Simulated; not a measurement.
# Charge states of H_I in NaI

H on an I site (H_I) in NaI (Fm3̄m), in a supercell of 54 atoms. The energies are PBEsol results of an electronic-structure code. Formation energies are given with chemical potentials of the pure elements. For I that is the I-rich limit. Other conditions shift all charge states alike, by an amount that depends on the compounds of H too. The solid line is the lowest formation energy, dotted lines continue each charge state, and the slope is the charge.

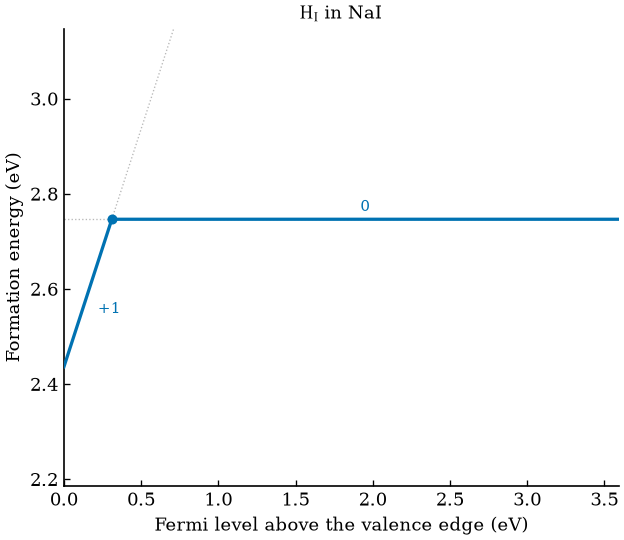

From the valence edge to the conduction edge the lowest charge state goes +1 → 0. The transition level is ε(+1/0) = 0.31 eV above the valence edge.

Charge states from +1 to −1 were run. In charge state −1 carriers would sit in a band of the host, so it is left out. The gap of 3.59 eV is that of PBEsol, which is as a rule too small; with a hybrid functional levels can move by an eV or more too. The chemical potential of H is that of the pure element; where a compound with the host's elements holds it more firmly, the true limit is lower, which raises all these energies alike and leaves the levels alone.

Unless a measurement is named, the values are calculated.

Wall times in the study that this comes from, which may hold more runs than are used here, all on 4 threads of Arm Neoverse V1, shared host:

| run | level | formula | atoms | charge | k-mesh | cutoff | runs | wall time |
| --- | --- | --- | --- | --- | --- | --- | --- | --- |
| relaxation of atoms | PBEsol, spin-polarised | Na27HI26 | 54 | -1 | 1×1×1 | 420 eV | 1 | 14 min |
| relaxation of atoms | PBEsol | Na27HI26 | 54 | 0 | 1×1×1 | 420 eV | 1 | 6.5 min |
| relaxation of atoms | PBEsol, spin-polarised | Na27HI26 | 54 | +1 | 1×1×1 | 420 eV | 1 | 6.4 min |
| SCF and bands | PBEsol | NaI | 2 | 0 | 3×3×3 | 420 eV | 1 | 1.3 s |
| SCF and fields at the nuclei, from a saved state | PBEsol, spin-polarised | Na27HI26 | 54 | -1 | 2×2×2 | 420 eV | 1 | 9.4 min |
| SCF, from a saved state | PBEsol | Na27HI26 | 54 | 0 | 2×2×2 | 420 eV | 3 | 3.9 to 4.2 min each |
| SCF and fields at the nuclei, from a saved state | PBEsol, spin-polarised | Na27HI26 | 54 | +1 | 2×2×2 | 420 eV | 1 | 9.7 min |
| SCF and bands | PBEsol | NaI | 2 | 0 | 6×6×6 | 420 eV | 1 | 1.6 s |
| place-levels (post-processing) | PBEsol | Na27HI26 | 54 | 0 | – | – | 1 | 0.34 s |

Each time is that of one step. Some steps read the files of earlier runs, which need not all be listed here.
